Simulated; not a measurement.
# SrO: field-gradient calculation

The run: field-gradient calculation of SrO (I4/mmm, 2 atoms in the cell). Method and program: DFT, LDA, PAW with the program's default frozen-core files, scalar-relativistic, no spin polarisation.

The structure derives from an entry of the Crystallography Open Database. It belongs to a series of runs on one base structure; here: zz strain of +2 %, PAW files.

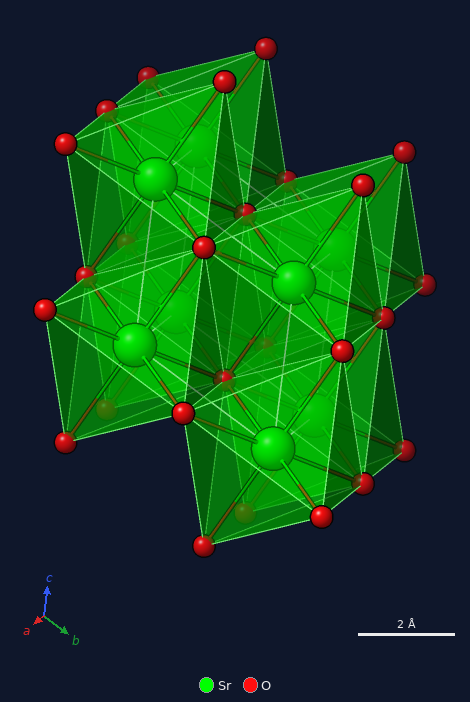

*The input geometry (polyhedral view of the reduced cell, seen slightly off an axis; polyhedra are completed across the faces of the cell).*

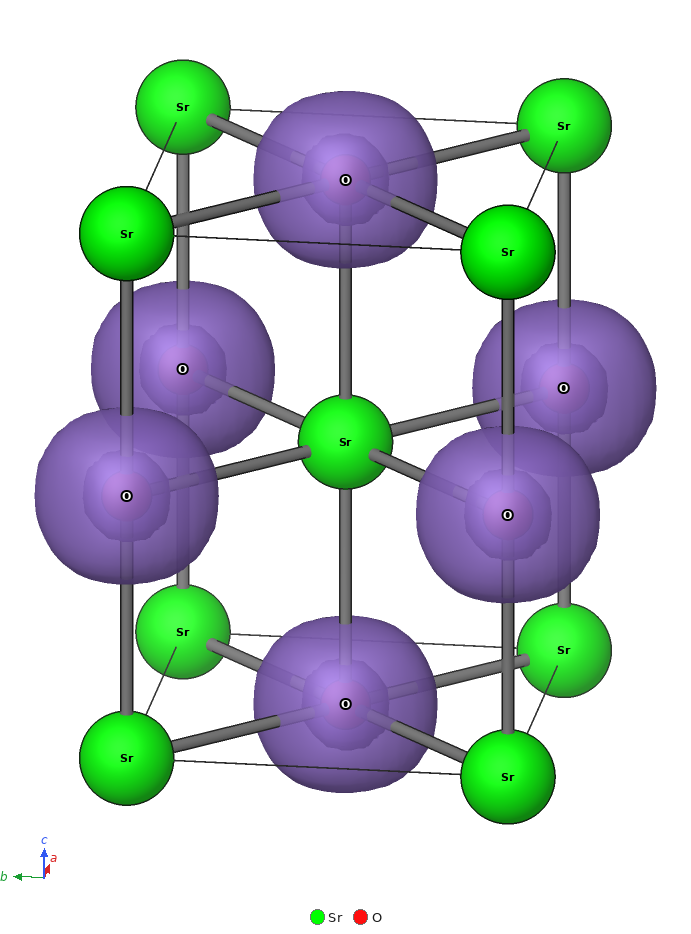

*Isosurface of the ELF at 0.75 (purple), seen at an oblique angle. Core shells and regions of very low density are left out. Sticks mark near contacts. The outline is the cell set on symmetry axes.*

Along the contacts the grid gives the following. Sr–O (2.57 Å): the ELF is about 0.10 at the midpoint (ionic bonding with no shared pair). In a PAW calculation such maps are meaningful between the atoms, not at the nuclei.

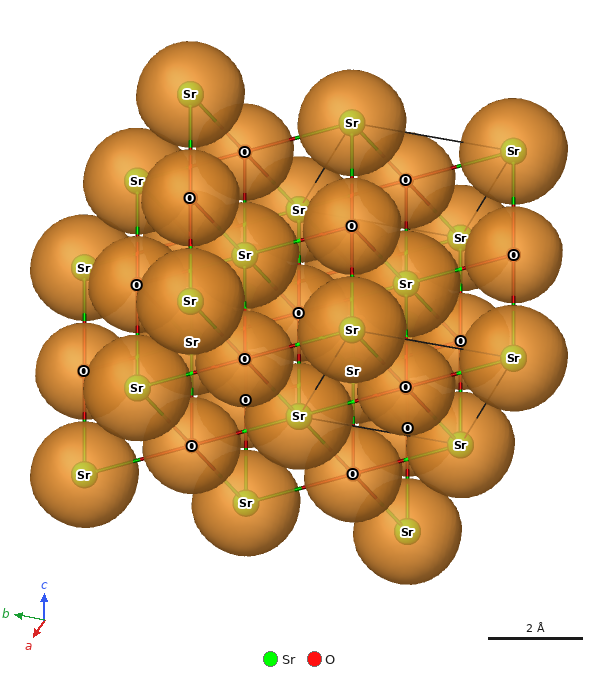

*Isosurface of the valence charge density (pseudo) at 0.3 e/Å³ (orange), seen at an oblique angle. Sticks mark near contacts. The outline is the cell set on symmetry axes.*

At this value the density breaks into separate islands; it holds about 80 % of the electrons treated as valence (semicore included). It is pinched off along the Sr–O (2.57 Å) and Sr–O (2.62 Å) contacts. On the grid the lowest density along these lines, outside the cores, is 0.24 e/Å³ (Sr–O, 2.57 Å) and 0.21 e/Å³ (Sr–O, 2.62 Å).

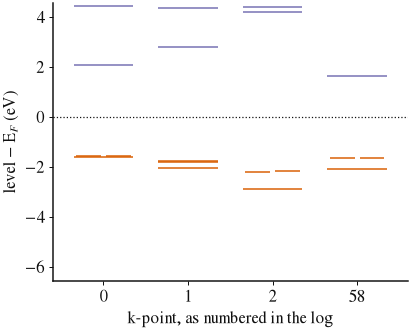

*Kohn–Sham levels near the Fermi level (dotted) at the few k-points that the log prints; levels within 0.02 eV of each other stand side by side.*

Among these points the highest filled and lowest empty levels are 3.19 eV apart; the gap on the full mesh, 3.13 eV, has an edge at a point that isn't printed.

These pictures come from the run below.

Input:
```yaml
crystal:
  lattice:
    - [0.0, 2.5698, 2.621196]
    - [2.5698, 0.0, 2.621196]
    - [2.5698, 2.5698, 0.0]
  atoms:
    - { symbol: Sr, position: [0.0, 0.0, 0.0] }
    - { symbol: O, position: [0.5, 0.5, 0.5] }
kpoints:
  mp_grid: { grid: [8, 8, 8] }
scf:
  occupations: { method: fermi_dirac, width: 0.02 }
hamiltonian:
  xc: lda
  pseudopotentials: { kind: paw }
output:
  forces: true
  stress: true
  eigenvalues: true
  efg: { contact_densities: true }
  write_density: true
  write_potential: true
  elf: true
  volumetric_format: npy
```

Command:
```bash
dft run input.yaml --threads 1 --pin off --max-ram 3072MiB --backend cpu --events-out ev --progress --plain --runs-dir out
```

What the program printed:
```
Sr: output.efg is read without spin–orbit coupling, which moves field gradients at and beside such atoms by some per cent and up to a factor of two; PAW files take it under magnetization.noncollinear and magnetization.spin_orbit
Engine: dft, x86_64-unknown-linux-gnu
Pseudopotentials: kind: paw
Pseudopotential: Sr, paw, valence charge 10, recommended cutoff 420 eV (normal), Sr.paw
Pseudopotential: O, paw, valence charge 6, recommended cutoff 420 eV (normal), O.paw
Functional definition: SPW92
  exchange = slater_x
  correlation = pw_c
Crystal: 2 atoms, lattice volume = 34.620 Å³
Basis set: ecut = 420 eV, 661 PW (Γ)
Bands: 12, of which v1, the nominal top of the filled ones, is band 8 counted from 1 (7 counted from 0)
Symmetry: 16 space group operations
Space group: I4/mmm (ITA 139), of the structure as read, at distance tolerance 3.3e-5 Å
k-points: 59 of 512
Non-local potential: Sr, projectors of the file, l = 0: 3, l = 1: 2, l = 2: 2
Non-local potential: O, projectors of the file, l = 0: 2, l = 1: 2, l = 2: 1
PAW form: soft (Blöchl's): semilocal exchange-correlation on the pseudo side does not see the compensation charge
PAW frozen core: Sr, regenerated for the run's functional, and the local potential with it (the file was generated under x = pbe(κ = 0.804, μ = 0.2195149727645171), c = pbe(β = 0.06672455060314922))
PAW frozen core: O, regenerated for the run's functional, and the local potential with it (the file was generated under x = pbe(κ = 0.804, μ = 0.2195149727645171), c = pbe(β = 0.06672455060314922))
PAW one-centre angular grid: Sr, 110 points (default); XC on 64 Gauss nodes
PAW one-centre angular grid: O, 110 points (default); XC on 64 Gauss nodes
Initial density: superposition of atomic densities (neutral atoms: chi_scale 0, normalization atom), corrected by the library's trained network
Initial wavefunctions: pseudopotential atomic-orbital guess
Functional: x = slater, c = lda
SCF iter   1: F=—  HF=-4002.804784 eV  |F-HF|=—  |Δ(HF+E_count)|=         —  Δρ=1.63e-2  dr2=9.45e-2  ethr=1.77e-3  ⟨swp⟩=8.8  Hψ=5638  notcnv=0
preconditioner: auto → none  [insulator: Δε(μ)=2.840 eV  Ē_g=15.823 eV  σ=0.020 eV  W_gap=1.00  n_scr=10 (ndim 8)  ℏωp=23.6 eV  f_vac=0.000  D(μ)=0.00/eV (n_scr^D=0)  ε∞_Penn≈3.2]
SCF iter   2: F=—  HF=-4002.785652 eV  |F-HF|=—  |Δ(HF+E_count)|=   1.91e-2  Δρ=3.33e-3  dr2=3.71e-3  ethr=5.90e-4  ⟨swp⟩=2.0  Hψ=1356  notcnv=0
SCF iter   3: F=—  HF=-4002.784987 eV  |F-HF|=—  |Δ(HF+E_count)|=   6.64e-4  Δρ=9.34e-4  dr2=1.56e-4  ethr=2.32e-5  ⟨swp⟩=2.0  Hψ=869  notcnv=0
SCF iter   4: F=—  HF=-4002.784947 eV  |F-HF|=—  |Δ(HF+E_count)|=   4.05e-5  Δρ=4.52e-5  dr2=5.12e-7  ethr=9.77e-7  ⟨swp⟩=2.5  Hψ=1077  notcnv=0
SCF iter   5: F=—  HF=-4002.784943 eV  |F-HF|=—  |Δ(HF+E_count)|=   4.29e-6  Δρ=1.46e-5  dr2=2.64e-8  ethr=3.20e-9  ⟨swp⟩=2.1  Hψ=1186  notcnv=0
SCF iter   6: F=-4002.784943 eV  HF=-4002.784943 eV  |F-HF|=4.27e-10  |Δ(HF+E_count)|=   3.79e-9  Δρ=1.72e-6  dr2=7.72e-10  ethr=1.65e-10  ⟨swp⟩=6.9  Hψ=4471  notcnv=0
SCF 1 converged in 6 iterations: F = -4002.784943 eV  dr2 = 7.72e-10
  greatest PAW one-centre occupation: 0.987 electrons in one spin orbital (limit 2), on the Sr atom at site 0 (counted from 0), in its partial waves of l = 0
SCF converged after 6 iterations
Free energy (F): -4002.784943 eV
Harris-Foulkes:  -4002.784943 eV  (|F-HF|=4.27e-10)
Internal energy: -4002.784943 eV  (E = F + TS)
E sigma→0 (E₀):  -4002.784943 eV
Fermi energy:    8.904966 eV
--- Per-component energies (eV) ---
  E_band       = -66.169742
  E_kinetic    = 420.667832
  E_local      = -875.656978  (includes V_loc(G=0)·N_el)
  E_nonlocal   = 256.041069
  E_hartree    = 234.705122
  E_xc         = -245.590931
  E_vxc        = -257.005007  (∫ρ·V_xc dr)
  E_paw        = -2743.747113  (= ΣΔE_a)
  E_vpaw       = -79.629010  (= ΣTr[D̂ρ^β])
  E_aug_tail   = 0.002438  (compensation charges beyond the density's cutoff)
  E_ewald      = -1049.597439
  E_core_change = 0.391057  (= ΣΔE_core)
  E_smearing   = -0.000000  (= −TS)
  E_closure    = 0.000000  (closes the sum)
  Σ components = -4002.784943   (vs F -4002.784943, Δ=0.00e0)
--- Forces (eV/Å), atoms counted from 1 ---
  atom   1  Sr    -0.00000000     0.00000000    -0.00000000
  atom   2  O      0.00000000     0.00000000    -0.00000000
  max |Σ_I F_I| component: 2.21e-29 eV/Å
--- Stress (GPa, compression-positive) ---
       -5.032255       0.000000       0.000000
        0.000000      -5.032255       0.000000
        0.000000       0.000000      -7.060337
  P = ⅓ Tr σ = -5.7083 GPa (-57.083 kbar)
--- PAW observables at the nuclei: V_zz in 10²¹ V/m², potentials from the cell's mean, atoms counted from 1 ---
  atom   1  Sr V_zz =    +1.979783   η = 0.0000   by run symmetry: allowed
            electrostatic potential = -5511.595891 V   contact ρ = 399266.867745 e/Å³
  atom   2  O  V_zz =    +0.643586   η = 0.0000   by run symmetry: allowed
            electrostatic potential = -625.196978 V   contact ρ = 2125.188058 e/Å³
--- Band table (eV; the first three rows and the last of 59) ---
  k-point 0: bands = ["-24.8426", "-7.4102", "-6.5233", "-6.5121", "-6.5121", "7.2754", "7.3404", "7.3404", "10.9892", "13.3447", "13.4971", "13.4971"]
  k-point 1: bands = ["-24.8236", "-7.8145", "-6.5351", "-6.5218", "-6.1569", "6.8511", "7.1132", "7.1469", "11.6928", "13.2685", "13.7085", "13.7917"]
  k-point 2: bands = ["-24.7771", "-8.4040", "-6.5705", "-6.5449", "-5.6793", "6.0236", "6.7085", "6.7279", "13.1176", "13.2803", "14.5389", "14.5971"]
  k-point 58: bands = ["-24.6785", "-7.4714", "-7.3646", "-6.8547", "-6.8547", "6.8032", "7.2554", "7.2554", "10.5341", "14.9756", "17.2269", "17.4679"]
```

File rho_z.tsv:
```
# z_ang	rho[e/angstrom^3]
# format = dft-planar-average/11
# lattice	0.000000000	2.569800000	2.621196000
# lattice	2.569800000	0.000000000	2.621196000
# lattice	2.569800000	2.569800000	0.000000000
# sites	2
# site	38	0.000000000	0.000000000	0.000000000
# site	8	2.569800000	2.569800000	2.621196000
0.000000	5.596897e-1
0.145370	5.567421e-1
0.290740	5.422881e-1
0.436110	5.065215e-1
0.581479	4.485320e-1
0.726849	3.819810e-1
0.872219	3.283239e-1
1.017589	3.065162e-1
1.162959	3.290902e-1
1.308329	3.969831e-1
1.453698	4.912658e-1
1.599068	5.787904e-1
1.744438	6.301139e-1
1.889808	6.301139e-1
2.035178	5.787904e-1
2.180548	4.912658e-1
2.325917	3.969831e-1
2.471287	3.290902e-1
2.616657	3.065162e-1
2.762027	3.283239e-1
2.907397	3.819810e-1
3.052767	4.485320e-1
3.198136	5.065215e-1
3.343506	5.422881e-1
3.488876	5.567421e-1
```

File v_z.tsv:
```
# z_ang	v_es[eV]	v_tot[eV]
# format = dft-planar-average/11
# xc	lda
# density_cutoff_ev	1680
# datasets	Sr=:simpson_from_first_knot:soft:shift=-1598758	O=:simpson_from_first_knot:soft:shift=-566719
# lattice	0.000000000	2.569800000	2.621196000
# lattice	2.569800000	0.000000000	2.621196000
# lattice	2.569800000	2.569800000	0.000000000
# sites	2
# site	38	0.000000000	0.000000000	0.000000000
# site	8	2.569800000	2.569800000	2.621196000
0.000000	-9.409120e0	-2.088857e1
0.145370	-8.675587e0	-2.008266e1
0.290740	-6.590302e0	-1.779875e1
0.436110	-3.540929e0	-1.447129e1
0.581479	-6.856541e-2	-1.069856e1
0.726849	3.194274e0	-7.164542e0
0.872219	5.800582e0	-4.354362e0
1.017589	7.247693e0	-2.795675e0
1.162959	7.490944e0	-2.539340e0
1.308329	7.221437e0	-2.872424e0
1.453698	6.817737e0	-3.374691e0
1.599068	6.378190e0	-3.906391e0
1.744438	6.088263e0	-4.251162e0
1.889808	6.088263e0	-4.251162e0
2.035178	6.378190e0	-3.906391e0
2.180548	6.817737e0	-3.374691e0
2.325917	7.221437e0	-2.872424e0
2.471287	7.490944e0	-2.539340e0
2.616657	7.247693e0	-2.795675e0
2.762027	5.800582e0	-4.354362e0
2.907397	3.194274e0	-7.164542e0
3.052767	-6.856541e-2	-1.069856e1
3.198136	-3.540929e0	-1.447129e1
3.343506	-6.590302e0	-1.779875e1
3.488876	-8.675587e0	-2.008266e1
```

Key numbers:

```csv
quantity,value
outcome,converged
space group (tolerance 0.01 Å),I4/mmm (139)
electrons treated,16
free energy,−4002.7849 eV
Fermi energy,8.905 eV
gap on the k-point mesh,3.13 eV
pressure,−5.71 GPa
field gradient V_zz (10²¹ V/m²),"Sr 1.98, O 0.64"
largest force (length of the vector),under 0.001 eV/Å
hardware,"1 thread of Intel Xeon (Sapphire Rapids), 64 GiB of memory available, shared host"
wall time,2.3 s
peak memory,0.38 GiB
```

Remarks:

Warnings of the run: the field gradients leave out spin–orbit coupling. The cell is under a tension of 5.7 GPa at this level, so it is not at its equilibrium volume.
